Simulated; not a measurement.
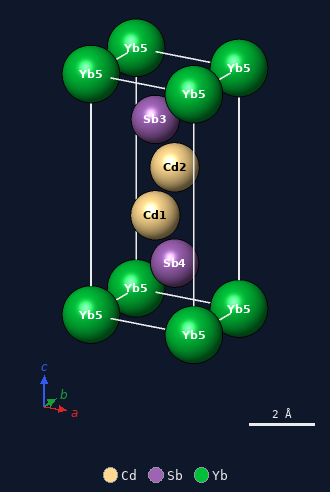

**Figure 1.** The structure as given in the input (spheres-only view of the cell of the calculation, seen slightly off an axis; atoms are numbered from 1 in the order of the input). An atom can appear more than once, as a periodic image.

## Run report: YbCd₂Sb₂, single-point calculation

YbCd₂Sb₂ (5 atoms in the cell), computed with DFT, PBE, dispersion d4, plane waves, PAW, spin-orbit coupling.

The structure derives from a Materials Project entry. Figures and captions count atoms from 1; the log counts them from 0 in places.

### Log
```
Engine: dft, x86_64-unknown-linux-gnu
Pseudopotentials: kind: paw_fr
Pseudopotential: Cd, paw_fr, valence charge 20, recommended cutoff 420 eV (normal), Cd.paw#standard-fr
Pseudopotential: Sb, paw_fr, valence charge 15, recommended cutoff 420 eV (normal), Sb.paw#standard-fr
Pseudopotential: Yb, paw_fr, valence charge 24, recommended cutoff 420 eV (normal), Yb.paw#standard-fr
Functional definition: PBE
  parameter kappa = 0.804
  parameter beta = 0.06672455060314922
  exchange = pbe_x(kappa = kappa, mu = beta*pi^2/3)
  correlation = pbe_c(beta = beta)
non-collinear run that drives no moment, with spin-orbit: no starting moment large enough to seed its density (crystal.atoms[].spin), no starting occupations that ask for one, no magnetisation constraint and no magnetic field, so the semilocal B_xc is pinned to zero
Crystal: 5 atoms, lattice volume = 146.566 Å³
Basis set: ecut = 420 eV, 2863 PW (Γ), exchange–correlation on 64×64×108 points (8 copies of the dense FFT grid, shifted against one another)
Bands: 114, of which v1, the nominal top of the filled ones, is band 94 counted from 1 (93 counted from 0)
Symmetry: 12 space group operations + 12 with time reversal
Magnetic group: BNS 164.86 (UNI 1316), of the structure as read, at distance tolerance 5.3e-5 Å
k-points: 24 of 144
Projection manifold: j_resolved (fully-relativistic pseudo-atomic orbitals)
Non-local potential: Cd, projectors of the file, l = 0: 3, l = 1: 4, l = 2: 4, l = 3: 2
Non-local potential: Sb, projectors of the file, l = 0: 2, l = 1: 4, l = 2: 4, l = 3: 4
Non-local potential: Yb, projectors of the file, l = 0: 3, l = 1: 4, l = 2: 4, l = 3: 6
PAW form: soft (Blöchl's): semilocal exchange-correlation on the pseudo side does not see the compensation charge
PAW one-centre angular grid: Cd, 590 points (default); XC on 64 Gauss nodes
PAW one-centre angular grid: Sb, 590 points (default); XC on 96 Gauss nodes
PAW one-centre angular grid: Yb, 590 points (default); XC on 64 Gauss nodes
Initial density: superposition of atomic densities (chi_scale 0.1, normalization cell, long waves kept (reshape's long-wave potential 0.12 eV rms))
Initial wavefunctions: pseudopotential atomic-orbital guess
Functional: x = pbe(κ = 0.804, μ = 0.2195149727645171), c = pbe(β = 0.06672455060314922)
SCF iter   1: F=—  HF=-43303.049644 eV  |F-HF|=—  |Δ(HF+E_count)|=         —  Δρ=2.41e-2  dr2=6.55e-1  dr2_m=0.00e0 (ungated)  ethr=3.10e-3  |M|=0.00e0 ∫|m|=0.00e0 μB  |m|>n=0.0e0 m-floor=0.0e0 τ_xc=0.0e0  β_m=0.30  ⟨swp⟩=8.0  Hψ=7546  notcnv=0  defer=44
preconditioner: auto → Kerker (q_TF=auto, 2.534 Å⁻¹)  [metal: Δε(μ)=0.039 eV  Ē_g=9.750 eV  σ=0.050 eV  W_gap=0.41  n_scr=36 (ndim 8)  ℏωp=22.5 eV  f_vac=0.043  D(μ)=1.74/eV (n_scr^D=2)]
spin=Noncollinear: Kerker preconditioning applied to the charge; magnetization (m_x, m_y, m_z) channels mix plain (no charge-response kernel on spin).
SCF iter   2: F=—  HF=-43303.171076 eV  |F-HF|=—  |Δ(HF+E_count)|=   1.21e-1  Δρ=5.15e-2  dr2=4.54e0  dr2_m=0.00e0 (ungated)  ethr=6.97e-4  |M|=0.00e0 ∫|m|=0.00e0 μB  |m|>n=0.0e0 m-floor=0.0e0 τ_xc=0.0e0  β_m=0.14  ⟨swp⟩=3.3  Hψ=2686  notcnv=0  defer=324  recentre
SCF iter   3: F=—  HF=-43303.026503 eV  |F-HF|=—  |Δ(HF+E_count)|=   1.45e-1  Δρ=2.18e-2  dr2=5.49e-1  dr2_m=0.00e0 (ungated)  ethr=6.97e-4  |M|=0.00e0 ∫|m|=0.00e0 μB  |m|>n=0.0e0 m-floor=0.0e0 τ_xc=0.0e0  β_m=0.03  ⟨swp⟩=2.8  Hψ=1668  notcnv=0  defer=324
SCF iter   4: F=—  HF=-43302.996671 eV  |F-HF|=—  |Δ(HF+E_count)|=   2.98e-2  Δρ=1.67e-2  dr2=3.43e-1  dr2_m=0.00e0 (ungated)  ethr=5.84e-4  |M|=0.00e0 ∫|m|=0.00e0 μB  |m|>n=0.0e0 m-floor=0.0e0 τ_xc=0.0e0  β_m=0.06  ⟨swp⟩=1.8  Hψ=1701  notcnv=0  defer=240
SCF iter   5: F=—  HF=-43302.994024 eV  |F-HF|=—  |Δ(HF+E_count)|=   2.65e-3  Δρ=1.42e-2  dr2=3.80e-1  dr2_m=0.00e0 (ungated)  ethr=3.65e-4  |M|=0.00e0 ∫|m|=0.00e0 μB  |m|>n=0.0e0 m-floor=0.0e0 τ_xc=0.0e0  β_m=0.11  ⟨swp⟩=2.2  Hψ=2113  notcnv=0  defer=304
SCF iter   6: F=—  HF=-43302.989445 eV  |F-HF|=—  |Δ(HF+E_count)|=   4.58e-3  Δρ=9.96e-3  dr2=1.96e-1  dr2_m=0.00e0 (ungated)  ethr=3.65e-4  |M|=0.00e0 ∫|m|=0.00e0 μB  |m|>n=0.0e0 m-floor=0.0e0 τ_xc=0.0e0  β_m=0.58  ⟨swp⟩=1.5  Hψ=1372  notcnv=0  defer=308
SCF iter   7: F=—  HF=-43302.983534 eV  |F-HF|=—  |Δ(HF+E_count)|=   5.91e-3  Δρ=2.77e-3  dr2=1.31e-2  dr2_m=0.00e0 (ungated)  ethr=2.09e-4  |M|=0.00e0 ∫|m|=0.00e0 μB  |m|>n=0.0e0 m-floor=0.0e0 τ_xc=0.0e0  β_m=0.50  ⟨swp⟩=2.0  Hψ=2115  notcnv=0  defer=318
SCF iter   8: F=—  HF=-43302.982944 eV  |F-HF|=—  |Δ(HF+E_count)|=   5.90e-4  Δρ=3.07e-3  dr2=1.58e-2  dr2_m=0.00e0 (ungated)  ethr=1.39e-5  |M|=0.00e0 ∫|m|=0.00e0 μB  |m|>n=0.0e0 m-floor=0.0e0 τ_xc=0.0e0  β_m=0.50  ⟨swp⟩=2.0  Hψ=1977  notcnv=0  defer=318
SCF iter   9: F=—  HF=-43302.983919 eV  |F-HF|=—  |Δ(HF+E_count)|=   9.75e-4  Δρ=3.35e-3  dr2=1.84e-2  dr2_m=0.00e0 (ungated)  ethr=1.39e-5  |M|=0.00e0 ∫|m|=0.00e0 μB  |m|>n=0.0e0 m-floor=0.0e0 τ_xc=0.0e0  β_m=0.52  ⟨swp⟩=1.1  Hψ=1213  notcnv=0  defer=318
SCF iter  10: F=—  HF=-43302.983389 eV  |F-HF|=—  |Δ(HF+E_count)|=   5.31e-4  Δρ=1.60e-3  dr2=4.36e-3  dr2_m=0.00e0 (ungated)  ethr=1.39e-5  |M|=0.00e0 ∫|m|=0.00e0 μB  |m|>n=0.0e0 m-floor=0.0e0 τ_xc=0.0e0  β_m=0.43  ⟨swp⟩=1.1  Hψ=1212  notcnv=0  defer=318
SCF iter  11: F=—  HF=-43302.983200 eV  |F-HF|=—  |Δ(HF+E_count)|=   1.89e-4  Δρ=3.25e-4  dr2=1.30e-4  dr2_m=0.00e0 (ungated)  ethr=4.64e-6  |M|=0.00e0 ∫|m|=0.00e0 μB  |m|>n=0.0e0 m-floor=0.0e0 τ_xc=0.0e0  β_m=0.72  ⟨swp⟩=1.5  Hψ=1281  notcnv=0  defer=318
SCF iter  12: F=—  HF=-43302.983219 eV  |F-HF|=—  |Δ(HF+E_count)|=   1.94e-5  Δρ=2.08e-4  dr2=7.77e-5  dr2_m=0.00e0 (ungated)  ethr=1.38e-7  |M|=0.00e0 ∫|m|=0.00e0 μB  |m|>n=0.0e0 m-floor=0.0e0 τ_xc=0.0e0  β_m=0.86  ⟨swp⟩=2.0  Hψ=2279  notcnv=0  defer=318
SCF iter  13: F=—  HF=-43302.983393 eV  |F-HF|=—  |Δ(HF+E_count)|=   1.74e-4  Δρ=2.82e-4  dr2=1.42e-4  dr2_m=0.00e0 (ungated)  ethr=8.26e-8  |M|=0.00e0 ∫|m|=0.00e0 μB  |m|>n=0.0e0 m-floor=0.0e0 τ_xc=0.0e0  β_m=0.63  ⟨swp⟩=2.0  Hψ=1524  notcnv=0  defer=318
SCF iter  14: F=—  HF=-43302.983391 eV  |F-HF|=—  |Δ(HF+E_count)|=   1.95e-6  Δρ=2.54e-5  dr2=3.92e-6  dr2_m=0.00e0 (ungated)  ethr=8.26e-8  |M|=0.00e0 ∫|m|=0.00e0 μB  |m|>n=0.0e0 m-floor=0.0e0 τ_xc=0.0e0  β_m=0.82  ⟨swp⟩=1.9  Hψ=1383  notcnv=0  defer=318
SCF iter  15: F=—  HF=-43302.983394 eV  |F-HF|=—  |Δ(HF+E_count)|=   2.51e-6  Δρ=5.44e-5  dr2=6.05e-6  dr2_m=0.00e0 (ungated)  ethr=4.17e-9  |M|=0.00e0 ∫|m|=0.00e0 μB  |m|>n=0.0e0 m-floor=0.0e0 τ_xc=0.0e0  β_m=0.82  ⟨swp⟩=2.0  Hψ=2046  notcnv=0  defer=318
SCF iter  16: F=—  HF=-43302.983393 eV  |F-HF|=—  |Δ(HF+E_count)|=   2.95e-7  Δρ=1.16e-5  dr2=2.10e-7  dr2_m=0.00e0 (ungated)  ethr=4.17e-9  |M|=0.00e0 ∫|m|=0.00e0 μB  |m|>n=0.0e0 m-floor=0.0e0 τ_xc=0.0e0  β_m=0.75  ⟨swp⟩=2.0  Hψ=1533  notcnv=0  defer=318
SCF iter  17: F=—  HF=-43302.983393 eV  |F-HF|=—  |Δ(HF+E_count)|=   2.03e-8  Δρ=7.70e-6  dr2=1.02e-7  dr2_m=0.00e0 (ungated)  ethr=1.06e-10  |M|=0.00e0 ∫|m|=0.00e0 μB  |m|>n=0.0e0 m-floor=0.0e0 τ_xc=0.0e0  β_m=0.87  ⟨swp⟩=4.8  Hψ=5152  notcnv=0
SCF iter  18: F=-43302.983393 eV  HF=-43302.983393 eV  |F-HF|=6.10e-9  |Δ(HF+E_count)|=  9.75e-10  Δρ=1.90e-6  dr2=8.44e-9  dr2_m=0.00e0 (ungated)  ethr=1.06e-10  |M|=0.00e0 ∫|m|=0.00e0 μB  |m|>n=0.0e0 m-floor=0.0e0 τ_xc=0.0e0  ⟨swp⟩=4.0  Hψ=4398  notcnv=0
SCF 1 converged in 18 iterations: F = -43302.983393 eV  dr2 = 8.44e-9
  greatest PAW one-centre occupation: 1.000 electrons in one spin orbital (limit 2), on the Cd atom at site 1 (counted from 0), in its partial waves of l = 0
```

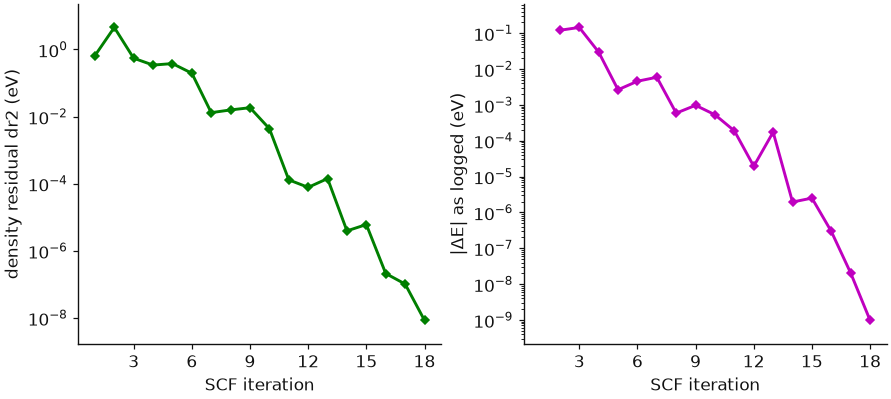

**Figure 2.** Convergence of the self-consistent field: density residual dr2 and size of the energy change against the SCF iteration. The residual comes down, with one marked jump up, by a factor of about 7, at step 2.

```
SCF converged after 18 iterations
Magnetization: |M| = 0.0000 μB,  M = (+0.0000, +0.0000, +0.0000) μB
Absolute magnetization: 0.0000 μB (∫|m|)
  site 0: m = (+0.0000, +0.0000, +0.0000) μB, |m| = 0.0000 μB  (R = 1.20 Å)
  site 1: m = (+0.0000, +0.0000, +0.0000) μB, |m| = 0.0000 μB  (R = 1.20 Å)
  site 2: m = (+0.0000, +0.0000, +0.0000) μB, |m| = 0.0000 μB  (R = 1.20 Å)
  site 3: m = (+0.0000, +0.0000, +0.0000) μB, |m| = 0.0000 μB  (R = 1.20 Å)
  site 4: m = (+0.0000, +0.0000, +0.0000) μB, |m| = 0.0000 μB  (R = 1.34 Å)
Free energy (F): -43302.983393 eV
Harris-Foulkes:  -43302.983393 eV  (|F-HF|=6.10e-9)
Internal energy: -43302.977197 eV  (E = F + TS)
E sigma→0 (E₀):  -43302.980295 eV
Entropy (-TS):   -0.006196 eV (-1.239 meV/atom)
Fermi energy:    11.001925 eV
--- Per-component energies (eV) ---
  E_band       = -1249.816867
  E_kinetic    = 1778.294385
  E_local      = -16586.254301  (includes V_loc(G=0)·N_el)
  E_nonlocal   = 1339.985943
  E_hartree    = 7506.680771
  E_xc         = -794.126585
  E_vxc        = -839.713763  (∫ρ·V_xc dr)
  E_paw        = -24697.791160  (= ΣΔE_a)
  E_vpaw       = -1955.494094  (= ΣTr[D̂ρ^β])
  E_aug_tail   = 0.000026  (compensation charges beyond the density's cutoff)
  E_ewald      = -11847.898884
  E_disp       = -1.867391  (pairwise vdW)
  E_smearing   = -0.006196  (= −TS)
  E_closure    = 0.000000  (closes the sum)
  Σ components = -43302.983393   (vs F -43302.983393, Δ=0.00e0)
--- Forces (eV/Å), atoms counted from 1 ---
  atom   1  Cd     0.00000000     0.00000000     0.01816305
  atom   2  Cd    -0.00000000    -0.00000000    -0.01816305
  atom   3  Sb     0.00000000     0.00000000     0.06333641
  atom   4  Sb     0.00000000     0.00000000    -0.06333641
  atom   5  Yb     0.00000000    -0.00000000     0.00000000
  max |Σ_I F_I| component: 9.25e-18 eV/Å
--- Stress (GPa, compression-positive) ---
       -1.944279      -0.000000       0.000000
       -0.000000      -1.944279       0.000000
        0.000000       0.000000      -3.090838
  P = ⅓ Tr σ = -2.3265 GPa (-23.265 kbar)
```

The run was set up as follows.

### The input
```yaml
crystal:
  lattice:
    - [4.717665694579, -4.99999707196e-11, 0.0]
    - [-2.358832847246, 4.085618338093, 0.0]
    - [0.0, 0.0, 7.6041132303]
  atoms:
    - { symbol: Cd, position: [0.3333333333333, 0.6666666666667, 0.36807] }
    - { symbol: Cd, position: [0.6666666666667, 0.3333333333333, 0.63193] }
    - { symbol: Sb, position: [0.3333333333333, 0.6666666666667, 0.766446] }
    - { symbol: Sb, position: [0.6666666666667, 0.3333333333333, 0.233554] }
    - { symbol: Yb, position: [0.0, 0.0, 0.0] }
basis:
  ecutwfc: 420
  ecutrho_ratio: 4
kpoints:
  mp_grid: { grid: [6, 6, 4] }
hamiltonian:
  xc: pbe
  dispersion: d4
scf:
  occupations: { method: gaussian, width: 0.05 }
output:
  forces: true
  stress: true
magnetization:
  noncollinear: true
  spin_orbit: true
```

Command:
```bash
dft run input.yaml --threads 8 --pin off --max-ram 15360MiB --backend cpu --events-out ev --progress --plain --runs-dir out
```

### Key numbers

| quantity | value |
| --- | --- |
| outcome | converged |
| space group (tolerance 0.01 Å) | P-3m1 (164) |
| electrons treated | 94 |
| free energy | −43302.9834 eV |
| Fermi energy | 11.002 eV |
| net moment of the cell | 0.00 μB |
| integrated absolute moment | 0.00 μB |
| pressure | −2.33 GPa |
| largest force (length of the vector) | 0.063 eV/Å |
| hardware | 8 threads of Intel Xeon (Granite Rapids), 32 GiB of memory available, shared host |
| wall time | 8.3 s (CPU time 56 s) |
| peak memory | 2.2 GiB |

### Notes

Settings chosen away from the usual ones: hamiltonian.dispersion = "d4".
